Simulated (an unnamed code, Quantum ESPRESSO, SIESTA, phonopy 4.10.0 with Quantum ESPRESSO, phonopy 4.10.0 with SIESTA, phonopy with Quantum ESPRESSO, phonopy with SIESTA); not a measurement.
**KBr (Pm-3m): bases and programs for finite displacements**

Aim: the phonons of KBr (Pm-3m) from the forces of several programs and bases.

Calculated with Quantum ESPRESSO 7.5; DFT LDA, scalar-relativistic, plane waves, JTH PAW pseudopotentials (first level).

### Step 1. Set-up

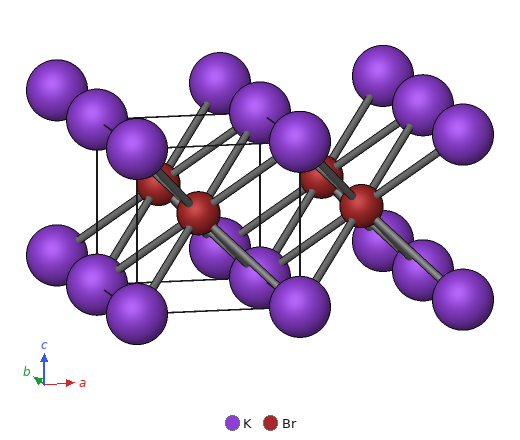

The cell as given, slightly off an axis (potassium purple, bromine red). 2×2×1 cells are drawn. Some periodic images of atoms are drawn too.

### Step 2. A probe with smearing

A cheap run with smearing and empty bands tells whether the crystal has a gap, which sets the smearing width and the k meshes later on.

This step: DFT LDA, scalar-relativistic, plane waves, PAW; PAW set soft_1 (unnamed code).

The input, input.yaml:

```yaml
crystal:
  lattice:
    - [4.043499, 0.0, 0.0]
    - [0.0, 4.043499, 0.0]
    - [0.0, 0.0, 4.043499]
  atoms:
    - { symbol: K, position: [0.0, 0.0, 0.0] }
    - { symbol: Br, position: [0.5, 0.5, 0.5] }
kpoints:
  mp_grid: { grid: [4, 4, 4] }
hamiltonian:
  xc: lda
  pseudopotentials: { kind: paw, paw: { folder: soft_1 }, xc_functional: pbe }
scf:
  occupations: { method: gaussian, width: 0.1 }
output:
  forces: true
  stress: true
  eigenvalues: true
```

Launch:

```
> dft run input.yaml --threads 4 --pin off --max-ram 9216MiB --backend cpu --events-out ev --progress --plain --runs-dir out
```

Numbers of over 12 decimals in the logs are rounded to 6 here.

Output:

```text
Engine: dft, x86_64-unknown-linux-gnu
Pseudopotentials: kind: paw
Pseudopotential: K, paw, valence charge 9, recommended cutoff 420 eV (normal), soft_1/K.paw
Pseudopotential: Br, paw, valence charge 7, recommended cutoff 420 eV (normal), soft_1/Br.paw
Functional definition: SPW92
  exchange = slater_x
  correlation = pw_c
Crystal: 2 atoms, lattice volume = 66.111 Å³
Basis set: ecut = 420 eV, 1309 PW (Γ)
Bands: 12, of which v1, the nominal top of the filled ones, is band 8 counted from 1 (7 counted from 0)
Symmetry: 48 space group operations
Space group: Pm-3m (ITA 221), of the structure as read, at distance tolerance 4.0e-5 Å
k-points: 10 of 64
Non-local potential: K, projectors of the file, l = 0: 3, l = 1: 2, l = 2: 2
Non-local potential: Br, projectors of the file, l = 0: 2, l = 1: 2, l = 2: 2
PAW form: soft (Blöchl's): semilocal exchange-correlation on the pseudo side does not see the compensation charge
[...]
E_ewald      = -836.687102
  E_core_change = 0.464011  (= ΣΔE_core)
  E_smearing   = -0.000000  (= −TS)
  E_closure    = -0.000000  (closes the sum)
  Σ components = -4193.488705   (vs F -4193.488705, Δ=0.00e0)
--- Forces (eV/Å), atoms counted from 1 ---
  atom   1  K     -0.00000000     0.00000000     0.00000000
  atom   2  Br     0.00000000    -0.00000000     0.00000000
  max |Σ_I F_I| component: 3.37e-30 eV/Å
--- Stress (GPa, compression-positive) ---
       -2.600439       0.000000       0.000000
        0.000000      -2.600439       0.000000
        0.000000       0.000000      -2.600439
  P = ⅓ Tr σ = -2.6004 GPa (-26.004 kbar)
--- Band table (eV; the first three rows and the last of 10) ---
  k-point 0: bands = [... 4 lower, -9.9261, 1.7540, 1.7540, 1.7540, 5.4904, 7.6091, 7.6091, 11.4942]
  k-point 1: bands = [... 4 lower, -9.8533, 0.7259, 1.7668, 1.7668, 6.7126, 8.0737, 8.7135, 11.3584]
  k-point 2: bands = [... 4 lower, -9.7759, 0.0003, 1.7789, 1.7789, 8.1593, 8.9189, 9.3712, 10.7322]
  k-point 9: bands = [... 4 lower, -10.0433, 0.5593, 0.5593, 0.5593, 9.1220, 9.1220, 9.1220, 11.1872]
[key lines of the parts left out:]
SCF converged after 7 iterations
Free energy (F): -4193.488705 eV
Fermi energy:    3.758097 eV
```

Elapsed: 0.73 s, on 4 threads of Intel Xeon at 2.50GHz (Skylake/Cascade Lake), shared host; peak memory 0.3 GiB; 1.6 s of CPU time.

Worked out from the results:

| Item | Value |
| --- | --- |
| pressure | -2.600 GPa |
| gap on the k-mesh | 3.468 eV |
| volume per atom | 33.06 Å³ |

A gap of 3.5 eV opens on this mesh, so the crystal is taken as an insulator; the start stands at -2.6 GPa.

### Step 3. The level's own cell, Quantum ESPRESSO LDA

A level has its own equilibrium cell, which is sought here; levels that aren't relaxed below take the first one's cell. Plane waves with JTH PAW potentials: the basis doesn't move with the atoms and converges with the cutoff.

This step: DFT LDA, scalar-relativistic, plane waves, JTH PAW pseudopotentials (Quantum ESPRESSO 7.5).

The input, relax.py:

```python
import os
import numpy as np
from ase.io import read, write
from ase.calculators.espresso import Espresso, EspressoProfile
from ase.constraints import FixSymmetry
from ase.optimize import BFGS
from ase.filters import FrechetCellFilter

def calculator(label):
    return Espresso(profile=EspressoProfile(command='mpirun -n 4 pw.x -nk 4', pseudo_dir=os.path.abspath('pseudo')), directory=label,
                    pseudopotentials={'K': 'K.upf', 'Br': 'Br.upf'}, kpts=(6, 6, 6),
                    input_data=dict(ecutwfc=54.0, ecutrho=270.0, occupations='smearing', smearing='gaussian', degauss=0.002, conv_thr=1e-10,
                                    mixing_beta=0.7, electron_maxstep=200, tprnfor=True, tstress=True))

atoms = read('POSCAR')
atoms.set_constraint(FixSymmetry(atoms, symprec=1e-3))
atoms.calc = calculator('relax')
opt = BFGS(FrechetCellFilter(atoms), trajectory='relax.traj')
if not opt.run(fmax=0.002, steps=80):
    raise RuntimeError('relaxation not converged')
print('cell', atoms.cell.cellpar().round(4), 'volume per atom', round(atoms.get_volume() / len(atoms), 4))
```

The input, POSCAR:

```
K  Br
 1.0000000000000000
     4.0434989999999997    0.0000000000000000    0.0000000000000000
     0.0000000000000000    4.0434989999999997    0.0000000000000000
     0.0000000000000000    0.0000000000000000    4.0434989999999997
 K   Br 
   1   1
Direct
  0.0000000000000000  0.0000000000000000  0.0000000000000000
  0.5000000000000000  0.5000000000000000  0.5000000000000000
```

Launch:

```
> python relax.py
```

Output:

```text
[clock times left out]
Step          Energy          fmax
BFGS:    0    -4187.974357        0.535921
BFGS:    1    -4187.986307        0.506069
BFGS:    2    -4188.057621        0.209272
BFGS:    3    -4188.066642        0.045489
BFGS:    4    -4188.067123        0.003080
BFGS:    5    -4188.067123        0.000129
cell [ 3.8333  3.8333  3.8333 90.     90.     90.    ] volume per atom 28.1645
```

Step by step:

```tsv
step	energy less that of the first step (eV)	volume (Å³)
1	0.0000	66.11
2	-0.0120	65.36
3	-0.0833	53.79
4	-0.0923	56.95
5	-0.0928	56.37
6	-0.0928	56.33
```

```tsv
conventional cell, symmetrised	before	after	change
a (Å)	4.043	3.833	-5.2 %
b (Å)	4.043	3.833	-5.2 %
c (Å)	4.043	3.833	-5.2 %
volume (Å³/atom)	33.06	28.16	-14.8 %
```

Final coordinates:

```
K Br
1.0
     3.83334    0.00000    0.00000
     0.00000    3.83334    0.00000
     0.00000    0.00000    3.83334
K Br
1 1
Direct
  0.00000 0.00000 0.00000
  0.50000 0.50000 0.50000
```

Numbers from this step:

```
volume per atom : 28.16 Å³
```

The cutoff is raised for this step, since the stress converges more slowly than the forces and a low one would shrink the cell.

### Step 4. Displaced cells, Quantum ESPRESSO LDA (own cell)

Moving one atom of a 2×2×2 supercell by 0.01 Å and reading all forces gives a row of force constants; symmetry keeps the number of cells small.

The input, forces.py:

```python
import os
import numpy as np
from ase.io import read, write
from ase.calculators.espresso import Espresso, EspressoProfile
from glob import glob

def calculator(label):
    return Espresso(profile=EspressoProfile(command='mpirun -n 4 pw.x -nk 4', pseudo_dir=os.path.abspath('pseudo')), directory=label,
                    pseudopotentials={'K': 'K.upf', 'Br': 'Br.upf'}, kpts=(3, 3, 3),
                    input_data=dict(ecutwfc=40.0, ecutrho=200.0, occupations='smearing', smearing='gaussian', degauss=0.002, conv_thr=1e-10,
                                    mixing_beta=0.7, electron_maxstep=200, tprnfor=True, tstress=False))

forces = []
for name in sorted(glob('POSCAR-*')):
    atoms = read(name, format='vasp')
    atoms.calc = calculator(name.replace('POSCAR', 'disp'))
    forces.append(atoms.get_forces())
    print(name, 'energy', round(atoms.get_potential_energy(), 6), 'eV  largest force', round(float(abs(forces[-1]).max()), 5), 'eV/A', flush=True)
np.save('forces.npy', np.array(forces))
```

The input, POSCAR:

```
K  Br
 1.0000000000000000
     3.8333408000000011    0.0000000000000000    0.0000000000000000
     0.0000000000000000    3.8333408000000011    0.0000000000000000
     0.0000000000000000    0.0000000000000000    3.8333408000000011
 K   Br 
   1   1
Direct
  0.0000000000000000  0.0000000000000000  0.0000000000000000
  0.5000000000000000  0.5000000000000000  0.5000000000000000
```

The input, displace.py:

```python
import phonopy
from phonopy.interface.calculator import read_crystal_structure, write_supercells_with_displacements

cell, info = read_crystal_structure('POSCAR', interface_mode='vasp')
ph = phonopy.Phonopy(cell, supercell_matrix=[2, 2, 2], primitive_matrix='P')
ph.generate_displacements(distance=0.01)
write_supercells_with_displacements('vasp', ph.supercell, ph.supercells_with_displacements)
ph.save('phonopy_disp.yaml')
print(len(ph.supercells_with_displacements), 'displaced supercells of', len(ph.supercell), 'atoms')
```

Launch:

```
> python displace.py
> python forces.py
```

Output:

```text
POSCAR-001 energy -33504.518925 eV  largest force 0.01687 eV/A
POSCAR-002 energy -33504.51891 eV  largest force 0.01975 eV/A
```

The largest force components lie between 0.017 and 0.020 eV/Å. The forces are taken at 40 Ry, well under the cutoff of the relaxation, so they carry a larger basis error.

### Step 5. Force constants by phonopy, Quantum ESPRESSO LDA (own cell)

Forces over shifts give the constants, symmetry fills in the rest, and the drift of the forces is removed so that the acoustic modes vanish at Γ. Only wavevectors that fit the supercell are exact.

The input, phonons.py:

```python
import numpy as np
import phonopy

ph = phonopy.load('phonopy_disp.yaml', produce_fc=False, is_nac=False)
f = np.load('forces.npy')
ph.forces = f - f.mean(axis=1, keepdims=True)
ph.produce_force_constants()
ph.symmetrize_force_constants()
ph.run_mesh([2, 2, 2], is_gamma_center=True)
for q, w, x in zip(ph.mesh.qpoints, ph.mesh.weights, ph.mesh.frequencies):
    print('q', np.round(q, 4), 'weight', w, 'THz', np.round(x, 3))
ph.run_mesh([15, 15, 15], is_gamma_center=True)
ph.run_thermal_properties(temperatures=[100, 300], cutoff_frequency=0.05)
for t, F, S, C in zip(*ph.thermal_properties.thermal_properties):
    print(f'T {t:.0f} K  F {F:.3f} kJ/mol  S {S:.3f} J/K/mol  Cv {C:.3f} J/K/mol')
```

Launch:

```
> python phonons.py
```

Output:

```text
q [0. 0. 0.] weight 1 THz [-0.    -0.    -0.     3.181  3.181  3.181]
q [-0.5  0.   0. ] weight 3 THz [1.73  1.73  2.438 2.438 3.306 4.705]
q [-0.5 -0.5  0. ] weight 3 THz [1.474 2.282 2.558 2.558 3.9   3.9  ]
q [-0.5 -0.5 -0.5] weight 1 THz [2.882 2.882 2.882 3.526 3.526 3.526]
T 100 K  F 1.532 kJ/mol  S 42.190 J/K/mol  Cv 42.824 J/K/mol
T 300 K  F -12.878 kJ/mol  S 93.685 J/K/mol  Cv 49.009 J/K/mol
```

Numbers from this step:

```yaml
share_of_modes_beyond_3i_cm_minus1_on_the_dense_interpolated_mesh: 0
mean_frequency: 92.1 cm⁻¹
debye_temperature_second_moment: 178 K
logarithmic_mean_frequency: 87.4 cm⁻¹
lowest_frequency_on_the_path: 0 cm⁻¹
highest_optical_zone_centre_mode_no_lo_to_term: 106.1 cm⁻¹
lowest_optical_zone_centre_mode: 106.1 cm⁻¹
lowest_mode_on_the_q_mesh_acoustic_ones_at_the_zone_centre_apart: 49.16 cm⁻¹
zero_point_energy_per_atom: 17.12 meV
heat_capacity_at_300_k: 24.51 J/(mol atoms K)
vibrational_entropy_at_300_k: 46.85 J/(mol atoms K)
```

No LO-TO term; unit eigenvectors of the mass-weighted matrix. Modes at Γ, with each element's share of the kinetic energy:

```tsv
mode	frequency (cm⁻¹)	symmetry	K %	Br %
1	0.0	T1u	33	67
2	0.0	T1u	33	67
3	0.0	T1u	33	67
4	106.1	T1u	67	33
5	106.1	T1u	67	33
6	106.1	T1u	67	33
```

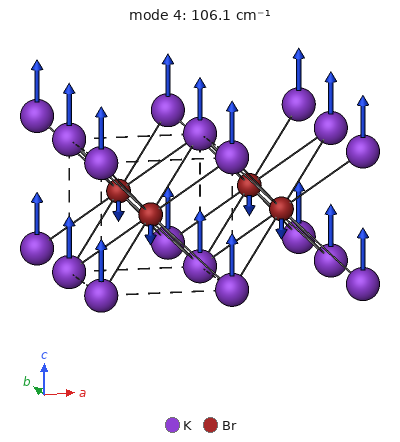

Displacement patterns of mode 4 at Γ; arrows are exaggerated. 2×2×1 cells are drawn. Some periodic images of atoms are drawn too.

Frequencies (cm⁻¹) at each irreducible wavevector; negative means imaginary. Frequencies by wavevector:

```tsv
q (fractions)	star	mode 1	mode 2	mode 3	mode 4	mode 5	mode 6
0 0 0	1	0	0	0	106.1	106.1	106.1
-0.5 0 0	3	57.69	57.69	81.33	81.33	110.3	156.9
-0.5 -0.5 0	3	49.16	76.11	85.33	85.33	130.1	130.1
-0.5 -0.5 -0.5	1	96.13	96.13	96.13	117.6	117.6	117.6
```

Phonopy, no LO-TO term. The phonon branches at the labelled points (cm⁻¹):

```tsv
point	branch 1	branch 2	branch 3	branch 4	branch 5	branch 6
Γ	0	0	0	106	106	106
X	58	58	81	81	110	157
M	49	76	85	85	130	130
Γ	0	0	0	106	106	106
R	96	96	96	118	118	118
X	58	58	81	81	110	157
jump to R	96	96	96	118	118	118
M	49	76	85	85	130	130
```

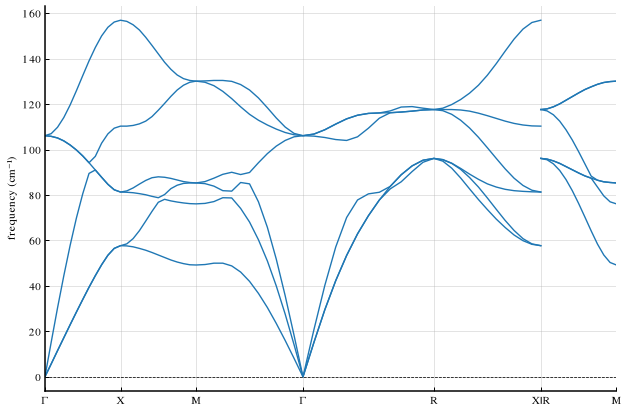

Phonon branches along the path.

The phonon density of states has structure finer than the step of the table below, so its rows give means over 10 cm⁻¹, whole bins alone (the curve runs from -10 to 171 cm⁻¹). Peaks (cm⁻¹: height): Br 53.8: 0.0469, 68.6: 0.0468, 84.5: 0.0916; K 83.4: 0.0687, 122.1: 0.0526.

Phonopy on the run's constants, 15x15x15 mesh, Gaussian sigma 2.0 cm-1. Phonon density of states against wavenumber; means over each step; values in 1/cm⁻¹/cell:

```tsv
wavenumber (cm⁻¹)	Br	K
0	6.4e-5	3.2e-5
10	4.5e-4	2.2e-4
20	0.00152	7.0e-4
30	0.00500	0.00211
40	0.00955	0.00329
50	0.0341	0.00581
60	0.0388	0.00440
70	0.0369	0.00516
80	0.0592	0.0426
90	0.0566	0.0426
100	0.0141	0.0340
110	0.0192	0.0365
120	0.0140	0.0490
130	0.00871	0.0440
140	0.00142	0.0198
150	2.1e-4	0.00888
160	4.7e-6	8.3e-4
```

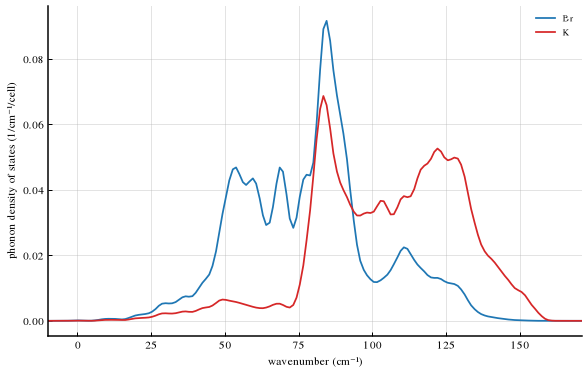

Phonon density of states against wavenumber.

Harmonic thermodynamic functions per atom, summed by phonopy over a mesh off the zone centre; melting is ignored. Thermodynamic functions:

```tsv
T (K)	F_vib (meV/atom)	S (J/mol-atom/K)	C_V (J/mol-atom/K)
0	17.12	0	0
50	15.74	8.366	14.45
100	7.93	21.1	21.42
200	-22.98	37.01	23.98
300	-66.76	46.85	24.51
400	-119.2	53.94	24.7
500	-178	59.46	24.79
600	-242.1	63.98	24.83
700	-310.4	67.81	24.86
800	-382.5	71.13	24.88
900	-457.7	74.06	24.89
1000	-535.9	76.69	24.9
```

The lowest mode on the 2×2×2 mesh, acoustic ones at Γ apart, lies at 49 cm⁻¹.

### Step 6. Forces on displaced supercells, SIESTA LDA DZP

Strictly confined atomic orbitals (DZP) keep the basis small; forces then carry an error of the basis and a ripple from the real-space grid.

This step: DFT LDA, numerical atomic orbitals (DZP), PseudoDojo norm-conserving pseudopotentials converted to PSML (SIESTA 5.4.2).

The input, forces.py:

```python
import os
import numpy as np
from ase.io import read, write
from ase.units import Rydberg
from ase.calculators.siesta import Siesta
from ase.calculators.siesta.parameters import Species
from glob import glob

def calculator(label):
    return Siesta(label='siesta', directory=label, command='mpirun -n 4 siesta < PREFIX.fdf > PREFIX.out', xc='PW92', basis_set='DZP',
                  energy_shift=0.002 * Rydberg, mesh_cutoff=800 * Rydberg, spin='non-polarized', pseudo_path=os.path.abspath('pseudo'), symlink_pseudos=True,
                  species=[Species(symbol=e, basis_set='DZP', pseudopotential=e + '.psml') for e in ['K', 'Br']],
                  fdf_arguments={'kgrid.MonkhorstPack': ['3 0 0 0.0', '0 3 0 0.0', '0 0 3 0.0'], 'SCF.DM.Tolerance': 1e-6, 'MaxSCFIterations': 200, 'SCF.MustConverge': True,
                                 'ElectronicTemperature': '0.01 eV', 'SCF.Mixer.Weight': 0.2, 'SCF.Mixer.History': 8, 'Diag.ParallelOverK': True,
                                 'Grid.CellSampling': ['0.5 0.5 0.0', '0.5 0.0 0.5', '0.0 0.5 0.5']})

forces = []
for name in sorted(glob('POSCAR-*')):
    atoms = read(name, format='vasp')
    atoms.calc = calculator(name.replace('POSCAR', 'disp'))
    forces.append(atoms.get_forces())
    print(name, 'energy', round(atoms.get_potential_energy(), 6), 'eV  largest force', round(float(abs(forces[-1]).max()), 5), 'eV/A', flush=True)
np.save('forces.npy', np.array(forces))
```

POSCAR is that of step 4.

displace.py is that of step 4.

Launch:

```
> python displace.py
> python forces.py
```

Output:

```text
POSCAR-001 energy -9973.641819 eV  largest force 0.02469 eV/A
POSCAR-002 energy -9973.641813 eV  largest force 0.02615 eV/A
```

Numbers from this step:

```
net force left over, by displaced cell : 8.00e-5, 1.00e-4 eV/Å
```

The largest force components lie between 0.025 and 0.026 eV/Å.

### Step 7. Force constants by phonopy, SIESTA LDA DZP

phonons.py is that of step 5.

Launch:

```
> python phonons.py
```

Output:

```text
q [0. 0. 0.] weight 1 THz [-0.    -0.     0.     4.014  4.014  4.014]
q [-0.5  0.   0. ] weight 3 THz [2.195 2.195 3.114 3.114 3.558 5.277]
q [-0.5 -0.5  0. ] weight 3 THz [2.058 2.738 2.738 2.971 4.765 4.765]
q [-0.5 -0.5 -0.5] weight 1 THz [3.189 3.189 3.189 4.268 4.268 4.268]
T 100 K  F 2.535 kJ/mol  S 35.147 J/K/mol  Cv 40.369 J/K/mol
T 300 K  F -10.285 kJ/mol  S 85.402 J/K/mol  Cv 48.657 J/K/mol
```

Numbers from this step:

```
mean frequency                                                     : 109.2 cm⁻¹
Debye temperature (second moment)                                  : 212 K
logarithmic mean frequency                                         : 103.6 cm⁻¹
highest optical zone-centre mode (no LO-TO term)                   : 133.9 cm⁻¹
lowest optical zone-centre mode                                    : 133.9 cm⁻¹
lowest mode on the q mesh (acoustic ones at the zone centre apart) : 68.63 cm⁻¹
zero-point energy per atom                                         : 20.31 meV
heat capacity at 300 K                                             : 24.33 J/(mol atoms K)
vibrational entropy at 300 K                                       : 42.72 J/(mol atoms K)
```

No LO-TO term; unit eigenvectors of the mass-weighted matrix. Modes at Γ, with each element's share of the kinetic energy:

```tsv
mode	frequency (cm⁻¹)	symmetry	K %	Br %
1	0.0	T1u	33	67
2	0.0	T1u	33	67
3	0.0	T1u	33	67
4	133.9	T1u	67	33
5	133.9	T1u	67	33
6	133.9	T1u	67	33
```

Frequencies (cm⁻¹) at each irreducible wavevector; negative means imaginary. Frequencies by wavevector:

```tsv
q (fractions)	star	mode 1	mode 2	mode 3	mode 4	mode 5	mode 6
0 0 0	1	0	0	0	133.9	133.9	133.9
-0.5 0 0	3	73.2	73.2	103.9	103.9	118.7	176
-0.5 -0.5 0	3	68.63	91.33	91.33	99.11	158.9	158.9
-0.5 -0.5 -0.5	1	106.4	106.4	106.4	142.4	142.4	142.4
```

(Part 1 of 2 ends here.)

[Host names and launcher messages were left out of these logs when they were recorded.]

[Logs are printed without paths, hosts, clocks, repeated set-up lines and the standing remarks that a program may print on its own settings, such as how far it seeks lower states.]

[Hosts, paths, dates, database ids (printed as entryN), source tags and the programs' standing remarks are cut or masked in the printed files.]
